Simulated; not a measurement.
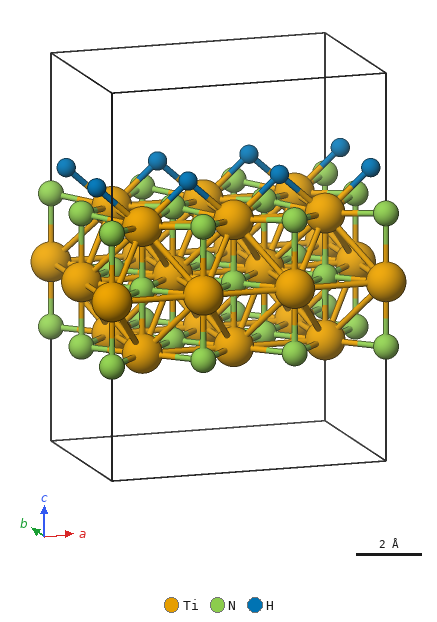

The structure as given in the input (ball-and-stick view of the 3 × 2 repeat of the cell, with the vacuum cut short, seen slightly off an axis). An atom can appear more than once, as a periodic image.

Run report: Ti$_{3}$HN$_{3}$, geometry relaxation (part 1 of 2)

Ti$_{3}$HN$_{3}$ (slab, 7 atoms in the cell), computed with DFT PBE, scalar-relativistic, plane waves, PAW, PAW set soft_1, no spin polarisation.

The structure derives from an entry of the Crystallography Open Database. The input holds or restrains some coordinates. Forces given for the steps count only the free coordinates.

### The program's output
```
Engine: dft, x86_64-unknown-linux-gnu
Pseudopotentials: kind: paw
Pseudopotential: Ti, paw, valence charge 12, recommended cutoff 420 eV (normal), [file]
Pseudopotential: N, paw, valence charge 5, recommended cutoff 420 eV (normal), [file]
Pseudopotential: H, paw, valence charge 1, recommended cutoff 420 eV (normal), [file]
Functional definition: PBE
  parameter kappa = 0.804
  parameter beta = 0.06672455060314922
  exchange = pbe_x(kappa = kappa, mu = beta*pi^2/3)
  correlation = pbe_c(beta = beta)
Crystal: 7 atoms, lattice volume = 178.165 Å³
Basis set: ecut = 420 eV, 3379 PW (Γ), exchange–correlation on 48×48×270 points (8 copies of the dense FFT grid, shifted against one another)
Bands: 33, of which v1, the nominal top of the filled ones, is band 26 counted from 1 (25 counted from 0)
Symmetry: 4 space group operations
Space group: Pmm2 (ITA 25), of the structure as read, at distance tolerance 5.6e-5 Å
k-points: 25 of 81
Non-local potential: Ti, projectors of the file, l = 0: 3, l = 1: 2, l = 2: 3, l = 3: 1
Non-local potential: N, projectors of the file, l = 0: 2, l = 1: 2, l = 2: 1
Non-local potential: H, projectors of the file, l = 0: 2, l = 1: 1
PAW form: soft (Blöchl's): semilocal exchange-correlation on the pseudo side does not see the compensation charge
PAW one-centre angular grid: Ti, 590 points (default); XC on 64 Gauss nodes
PAW one-centre angular grid: N, 110 points (default); XC on 64 Gauss nodes
PAW one-centre angular grid: H, 110 points (default); XC on 64 Gauss nodes
Initial density: superposition of atomic densities (neutral atoms: chi_scale 0, normalization atom)
Initial wavefunctions: pseudopotential atomic-orbital guess
Functional: x = pbe(κ = 0.804, μ = 0.2195149727645171), c = pbe(β = 0.06672455060314922)
SCF iter   1: F=—  HF=-8682.303381 eV  |F-HF|=—  |Δ(HF+E_count)|=         —  Δρ=1.19e-1  dr2=3.92e1  ethr=3.10e-3  p=-0.000 e·Å  D=-1.92e-7 V/Å  ΔV_dip=0.00 eV  dr2_dipole=1.64e0  V_vac-E_F(+/−)=7.95/7.95 eV  ⟨swp⟩=7.7  Hψ=4275  notcnv=0
efield: sawtooth ramp at fractional position 0.8191 (placed from the atoms, in the widest stretch of the axis that holds none; the zero of the levels goes with the place), width 0.0400; the density the first Hamiltonian is built on has a dipole p = -0.000 e·Å; the dipole correction subtracts the counter field D = -1.92e-7 V/Å, which shifts the + side's vacuum level by +0.00 eV against the − side's; the planar-averaged density in the ramp window peaks in size at 4.3e-7 e/Å³
preconditioner: auto → LDOS  [metal: Δε(μ)=0.050 eV  Ē_g=10.203 eV  σ=0.100 eV  W_gap=0.26  n_scr=32 (ndim 8)  ℏωp=14.7 eV  f_vac=0.560  D(μ)=2.55/eV (n_scr^D=10)  β→1.0]
SCF iter   2: F=—  HF=-8685.725240 eV  |F-HF|=—  |Δ(HF+E_count)|=    3.42e0  Δρ=1.84e-1  dr2=8.67e1  ethr=3.10e-3  p=-0.289 e·Å  D=-2.94e-1 V/Å  ΔV_dip=5.81 eV  dr2_dipole=6.94e0  V_vac-E_F(+/−)=5.68/-0.12 eV  ⟨swp⟩=10.8  Hψ=4177  notcnv=0  defer=43  recentre
SCF iter   3: F=—  HF=-8674.680162 eV  |F-HF|=—  |Δ(HF+E_count)|=    1.10e1  Δρ=3.72e-2  dr2=5.78e0  ethr=3.10e-3  p=-0.082 e·Å  D=-8.36e-2 V/Å  ΔV_dip=1.65 eV  dr2_dipole=7.55e-1  V_vac-E_F(+/−)=6.53/4.90 eV  ⟨swp⟩=7.7  Hψ=3078  notcnv=0  defer=29
SCF iter   4: F=—  HF=-8673.953196 eV  |F-HF|=—  |Δ(HF+E_count)|=   7.27e-1  Δρ=1.34e-2  dr2=8.72e-1  ethr=3.10e-3  p=-0.056 e·Å  D=-5.72e-2 V/Å  ΔV_dip=1.13 eV  dr2_dipole=1.53e-1  V_vac-E_F(+/−)=5.62/4.49 eV  ⟨swp⟩=3.8  Hψ=1482  notcnv=0  defer=32
SCF iter   5: F=—  HF=-8673.859542 eV  |F-HF|=—  |Δ(HF+E_count)|=   9.37e-2  Δρ=2.18e-3  dr2=1.81e-2  ethr=1.68e-3  p=-0.090 e·Å  D=-9.14e-2 V/Å  ΔV_dip=1.81 eV  dr2_dipole=9.23e-6  V_vac-E_F(+/−)=5.12/3.31 eV  ⟨swp⟩=3.7  Hψ=1341  notcnv=0  defer=28
SCF iter   6: F=—  HF=-8673.862997 eV  |F-HF|=—  |Δ(HF+E_count)|=   3.46e-3  Δρ=1.12e-3  dr2=4.76e-3  ethr=3.48e-5  p=-0.107 e·Å  D=-1.09e-1 V/Å  ΔV_dip=2.15 eV  dr2_dipole=6.94e-5  V_vac-E_F(+/−)=5.01/2.86 eV  ⟨swp⟩=3.0  Hψ=1563  notcnv=0  defer=28
SCF iter   7: F=—  HF=-8673.862651 eV  |F-HF|=—  |Δ(HF+E_count)|=   3.46e-4  Δρ=5.90e-4  dr2=1.40e-3  ethr=9.15e-6  p=-0.118 e·Å  D=-1.19e-1 V/Å  ΔV_dip=2.36 eV  dr2_dipole=5.78e-4  V_vac-E_F(+/−)=4.91/2.55 eV  ⟨swp⟩=2.4  Hψ=1416  notcnv=0  defer=27
SCF iter   8: F=—  HF=-8673.862615 eV  |F-HF|=—  |Δ(HF+E_count)|=   3.55e-5  Δρ=2.37e-4  dr2=2.94e-4  ethr=2.69e-6  p=-0.115 e·Å  D=-1.17e-1 V/Å  ΔV_dip=2.32 eV  dr2_dipole=1.72e-4  V_vac-E_F(+/−)=4.89/2.57 eV  ⟨swp⟩=2.8  Hψ=1417  notcnv=0  defer=27
SCF iter   9: F=—  HF=-8673.862675 eV  |F-HF|=—  |Δ(HF+E_count)|=   5.92e-5  Δρ=9.78e-5  dr2=2.46e-5  ethr=5.65e-7  p=-0.113 e·Å  D=-1.14e-1 V/Å  ΔV_dip=2.26 eV  dr2_dipole=7.52e-6  V_vac-E_F(+/−)=4.88/2.61 eV  ⟨swp⟩=2.5  Hψ=1089  notcnv=0  defer=27
SCF iter  10: F=-8673.862672 eV  HF=-8673.862673 eV  |F-HF|=1.66e-6  |Δ(HF+E_count)|=   1.15e-6  Δρ=2.97e-5  dr2=3.52e-6  ethr=3.00e-8  p=-0.112 e·Å  D=-1.14e-1 V/Å  ΔV_dip=2.25 eV  dr2_dipole=6.93e-9  V_vac-E_F(+/−)=4.87/2.62 eV  ⟨swp⟩=27.8  Hψ=10841  notcnv=0
SCF 1 converged in 10 iterations: F = -8673.862672 eV  dr2 = 3.52e-6
  greatest PAW one-centre occupation: 0.999 electrons in one spin orbital (limit 2), on the Ti atom at site 4 (counted from 0), in its partial waves of l = 0
relax step   1: F+E_penalty+E_count = -8673.86267170 eV  Δ(F+E_penalty+E_count) = +0.000e0 eV  max|allowed force component| = 3.633e-1 eV/Å  Δτ_max = 0.0000 Å  (10 SCF iters, dr2 threshold 1.56e-5 eV, accepted)
Initial density: handed on by an earlier stage of this run
Initial wavefunctions: those handed on with the density
iter 1 solved again at ethr=1.76e-4 eV; its pass at ethr=3.10e-3 eV (dr2=9.16e-2 eV) is discarded
SCF iter   1: F=—  HF=-8673.894657 eV  |F-HF|=—  |Δ(HF+E_count)|=         —  Δρ=3.83e-3  dr2=9.17e-2  ethr=1.76e-4  p=-0.112 e·Å  D=-1.14e-1 V/Å  ΔV_dip=2.25 eV  dr2_dipole=3.23e-2  V_vac-E_F(+/−)=4.89/2.64 eV  ⟨swp⟩=1.3  Hψ=2374  notcnv=0  defer=24
efield: sawtooth ramp at fractional position 0.8191 (handed on by an earlier solve), width 0.0400; the density the first Hamiltonian is built on has a dipole p = -0.112 e·Å; the dipole correction subtracts the counter field D = -1.14e-1 V/Å, which shifts the + side's vacuum level by +2.25 eV against the − side's; the planar-averaged density in the ramp window peaks in size at 6.3e-6 e/Å³
preconditioner: auto → LDOS  [metal: Δε(μ)=0.020 eV  Ē_g=7.965 eV  σ=0.100 eV  W_gap=0.11  n_scr=32 (ndim 8)  ℏωp=14.7 eV  f_vac=0.586  D(μ)=4.35/eV (n_scr^D=16)  β→1.0]
SCF iter   2: F=—  HF=-8673.887247 eV  |F-HF|=—  |Δ(HF+E_count)|=   7.41e-3  Δρ=1.23e-3  dr2=7.08e-3  ethr=1.76e-4  p=-0.123 e·Å  D=-1.25e-1 V/Å  ΔV_dip=2.46 eV  dr2_dipole=2.06e-3  V_vac-E_F(+/−)=5.06/2.60 eV  ⟨swp⟩=2.0  Hψ=1035  notcnv=0  defer=24
SCF iter   3: F=—  HF=-8673.887564 eV  |F-HF|=—  |Δ(HF+E_count)|=   3.16e-4  Δρ=1.07e-3  dr2=3.51e-3  ethr=1.36e-5  p=-0.125 e·Å  D=-1.27e-1 V/Å  ΔV_dip=2.51 eV  dr2_dipole=5.97e-4  V_vac-E_F(+/−)=5.11/2.59 eV  ⟨swp⟩=2.6  Hψ=1351  notcnv=0  defer=25
SCF iter   4: F=—  HF=-8673.887236 eV  |F-HF|=—  |Δ(HF+E_count)|=   3.28e-4  Δρ=3.31e-4  dr2=3.38e-4  ethr=6.76e-6  p=-0.127 e·Å  D=-1.29e-1 V/Å  ΔV_dip=2.54 eV  dr2_dipole=3.40e-5  V_vac-E_F(+/−)=5.14/2.59 eV  ⟨swp⟩=2.0  Hψ=1067  notcnv=0  defer=25
SCF iter   5: F=—  HF=-8673.887210 eV  |F-HF|=—  |Δ(HF+E_count)|=   2.61e-5  Δρ=1.08e-4  dr2=1.47e-5  ethr=6.49e-7  p=-0.128 e·Å  D=-1.30e-1 V/Å  ΔV_dip=2.56 eV  dr2_dipole=1.95e-7  V_vac-E_F(+/−)=5.16/2.60 eV  ⟨swp⟩=2.4  Hψ=1136  notcnv=0  defer=25
iter 6 did not close the SCF: its close was put off until two iterations running show no level that it waits for move by more than its bar (scf_convergence_deferred on its scf_iter line)
SCF iter   6: F=-8673.887217 eV  HF=-8673.887217 eV  |F-HF|=2.06e-7  |Δ(HF+E_count)|=   7.27e-6  Δρ=3.88e-5  dr2=3.25e-6  ethr=1.59e-8  p=-0.128 e·Å  D=-1.30e-1 V/Å  ΔV_dip=2.56 eV  dr2_dipole=1.22e-7  V_vac-E_F(+/−)=5.16/2.60 eV  ⟨swp⟩=20.0  Hψ=9136  notcnv=0
SCF iter   7: F=-8673.887219 eV  HF=-8673.887219 eV  |F-HF|=1.70e-7  |Δ(HF+E_count)|=   2.23e-6  Δρ=1.42e-5  dr2=4.05e-7  ethr=6.25e-9  p=-0.128 e·Å  D=-1.30e-1 V/Å  ΔV_dip=2.56 eV  dr2_dipole=2.31e-8  V_vac-E_F(+/−)=5.16/2.60 eV  ⟨swp⟩=11.4  Hψ=7153  notcnv=0
SCF 2 converged in 7 iterations: F = -8673.887219 eV  dr2 = 4.05e-7
relax step   2: F+E_penalty+E_count = -8673.88721913 eV  Δ(F+E_penalty+E_count) = -2.455e-2 eV  max|allowed force component| = 9.350e-2 eV/Å  Δτ_max = 0.1088 Å  (7 SCF iters, dr2 threshold 8.25e-6 eV, accepted)
SCF iter   1: F=—  HF=-8673.890201 eV  |F-HF|=—  |Δ(HF+E_count)|=         —  Δρ=1.50e-3  dr2=1.59e-2  ethr=3.02e-4  p=-0.128 e·Å  D=-1.30e-1 V/Å  ΔV_dip=2.56 eV  dr2_dipole=6.04e-3  V_vac-E_F(+/−)=5.17/2.61 eV  ⟨swp⟩=2.0  Hψ=1453  notcnv=0  defer=6
efield: sawtooth ramp at fractional position 0.8191 (handed on by an earlier solve), width 0.0400; the density the first Hamiltonian is built on has a dipole p = -0.128 e·Å; the dipole correction subtracts the counter field D = -1.30e-1 V/Å, which shifts the + side's vacuum level by +2.56 eV against the − side's; the planar-averaged density in the ramp window peaks in size at 3.6e-6 e/Å³
preconditioner: auto → LDOS  [metal: Δε(μ)=0.049 eV  Ē_g=7.943 eV  σ=0.100 eV  W_gap=0.27  n_scr=32 (ndim 8)  ℏωp=14.7 eV  f_vac=0.584  D(μ)=4.28/eV (n_scr^D=12)  β→1.0]
SCF iter   2: F=—  HF=-8673.888983 eV  |F-HF|=—  |Δ(HF+E_count)|=   1.22e-3  Δρ=4.60e-4  dr2=1.03e-3  ethr=3.06e-5  p=-0.132 e·Å  D=-1.34e-1 V/Å  ΔV_dip=2.64 eV  dr2_dipole=3.28e-4  V_vac-E_F(+/−)=5.23/2.59 eV  ⟨swp⟩=1.6  Hψ=1067  notcnv=0  defer=7
SCF iter   3: F=—  HF=-8673.889027 eV  |F-HF|=—  |Δ(HF+E_count)|=   4.39e-5  Δρ=3.53e-4  dr2=3.95e-4  ethr=1.98e-6  p=-0.133 e·Å  D=-1.35e-1 V/Å  ΔV_dip=2.67 eV  dr2_dipole=7.66e-5  V_vac-E_F(+/−)=5.25/2.59 eV  ⟨swp⟩=2.6  Hψ=1422  notcnv=0  defer=7
SCF iter   4: F=—  HF=-8673.888994 eV  |F-HF|=—  |Δ(HF+E_count)|=   3.27e-5  Δρ=1.21e-4  dr2=4.42e-5  ethr=7.60e-7  p=-0.133 e·Å  D=-1.35e-1 V/Å  ΔV_dip=2.68 eV  dr2_dipole=3.38e-6  V_vac-E_F(+/−)=5.26/2.59 eV  ⟨swp⟩=2.1  Hψ=1104  notcnv=0  defer=7
SCF iter   5: F=—  HF=-8673.889119 eV  |F-HF|=—  |Δ(HF+E_count)|=   1.25e-4  Δρ=3.34e-5  dr2=1.27e-6  ethr=8.49e-8  p=-0.134 e·Å  D=-1.36e-1 V/Å  ΔV_dip=2.68 eV  dr2_dipole=1.86e-8  V_vac-E_F(+/−)=5.27/2.59 eV  ⟨swp⟩=2.3  Hψ=1122  notcnv=0  defer=7
SCF iter   6: F=—  HF=-8673.889121 eV  |F-HF|=—  |Δ(HF+E_count)|=   2.08e-6  Δρ=1.15e-5  dr2=3.31e-7  ethr=2.44e-9  p=-0.134 e·Å  D=-1.36e-1 V/Å  ΔV_dip=2.68 eV  dr2_dipole=8.27e-9  V_vac-E_F(+/−)=5.27/2.59 eV  ⟨swp⟩=3.0  Hψ=1548  notcnv=0  defer=7
SCF iter   7: F=-8673.889122 eV  HF=-8673.889122 eV  |F-HF|=7.71e-9  |Δ(HF+E_count)|=   4.62e-7  Δρ=4.24e-6  dr2=3.32e-8  ethr=1.92e-10  p=-0.134 e·Å  D=-1.36e-1 V/Å  ΔV_dip=2.68 eV  dr2_dipole=2.45e-11  V_vac-E_F(+/−)=5.27/2.59 eV  ⟨swp⟩=17.3  Hψ=7094  notcnv=0
SCF 3 converged in 7 iterations: F = -8673.889122 eV  dr2 = 3.32e-8
relax step   3: F+E_penalty+E_count = -8673.88912154 eV  Δ(F+E_penalty+E_count) = -1.902e-3 eV  max|allowed force component| = 7.785e-3 eV/Å  Δτ_max = 0.0450 Å  (7 SCF iters, accepted)
```

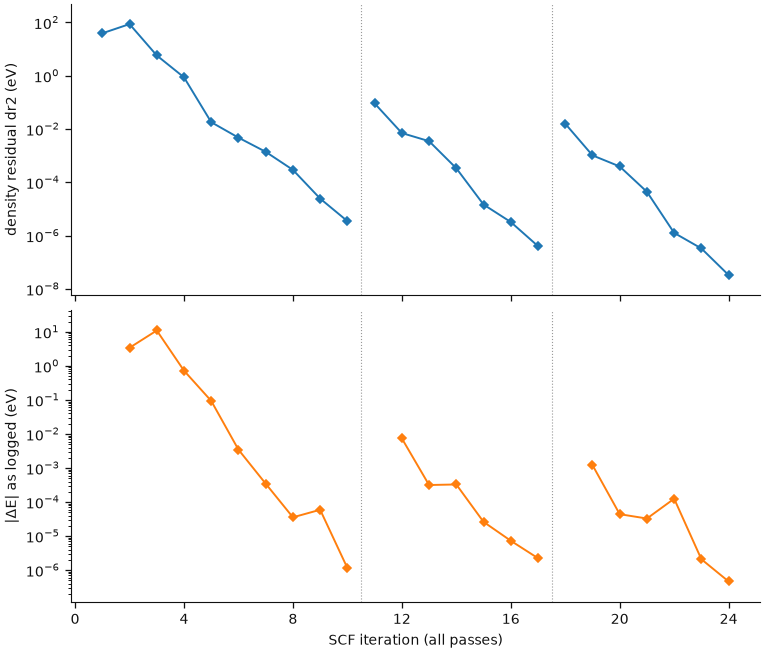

Convergence of the self-consistent field: density residual dr2 and size of the energy change against the SCF iteration. The dotted lines part the SCF passes of the relaxation: geometry steps, rejected trials and re-solves on a re-selected basis. The passes take 10, 7 and 7 iterations.

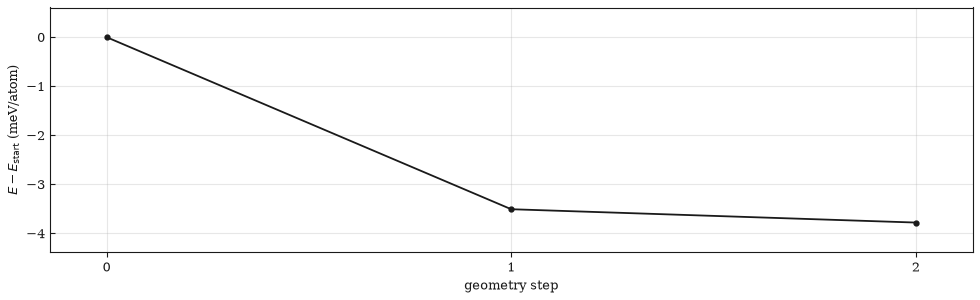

Progress of the restrained relaxation, step by step (the first geometry is step 0 here and step 1 in the log).

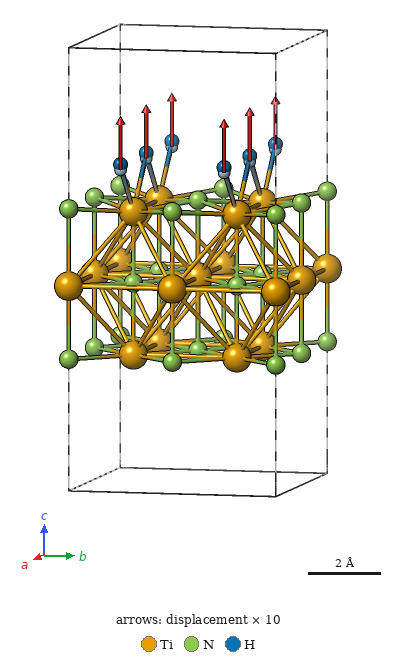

Start (faint) and end (solid) with the displacements as red arrows, magnified 10 times (ball-and-stick view of the 2 × 2 repeat of the cell, with the vacuum cut short, seen slightly off an axis). After 2 geometry steps the energy has fallen by 3.8 meV per atom. The largest force component goes from 0.36 to 0.0078 eV/Å. The largest move is that of H7, 0.15 Å. N and Ti stay in place. The lattice vectors keep their values. Among the contacts that change: Ti5–H7 2.016 → 2.122 Å. Among the angles that change: Ti5–H7–Ti5 96.3° → 90.1°. (Atoms are counted from 1 in the order of the input.)

A run of the PBE relaxation behind this (7 atoms in its input) took 58 s of wall time on 2 threads of Arm Neoverse N1, with a peak memory of 0.46 GiB. The command was `dft run input.yaml --threads 2 --pin off --max-ram 6144MiB --backend cpu --events-out ev --progress --plain --runs-dir out`. The host was shared, so the time is rough. The program was a development build.
